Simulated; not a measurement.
# Structure: SrSn₂As₂ monolayer

SrSn₂As₂ monolayer; a = 4.182 Å in the plane. This is the relaxed structure, by PBE.

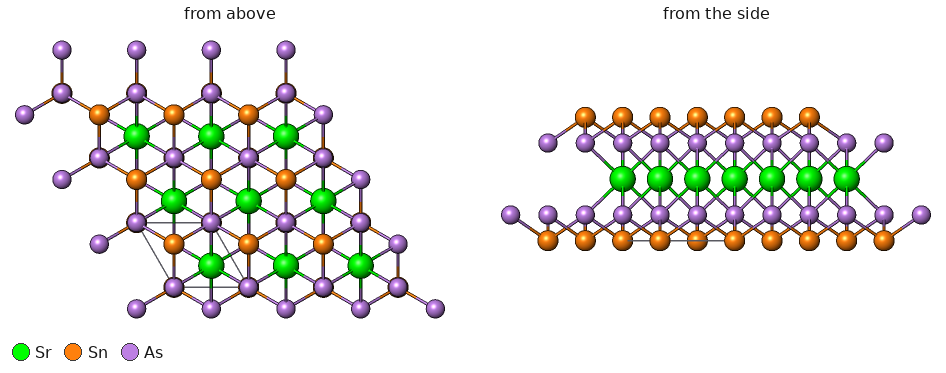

From bottom to top the planes hold Sn, As, Sr, As, Sn, and the layer measures 6.91 Å from the lowest to the highest nuclei. Around each Sr lie six As, at the corners of a distorted octahedron, 3.14 Å away. Each Sn has three As neighbours, 2.81 Å away. Seen from above, the upper and lower neighbours of Sr show at different places, turned by about 60°, which tells the octahedron from a prism.

Cost of the run (cell relaxation, PBE, SrSn2As2, 5 atoms, k-mesh 9×9×1, cutoff 420 eV): 25 s of wall time on 4 threads of Arm Neoverse V2, shared host.
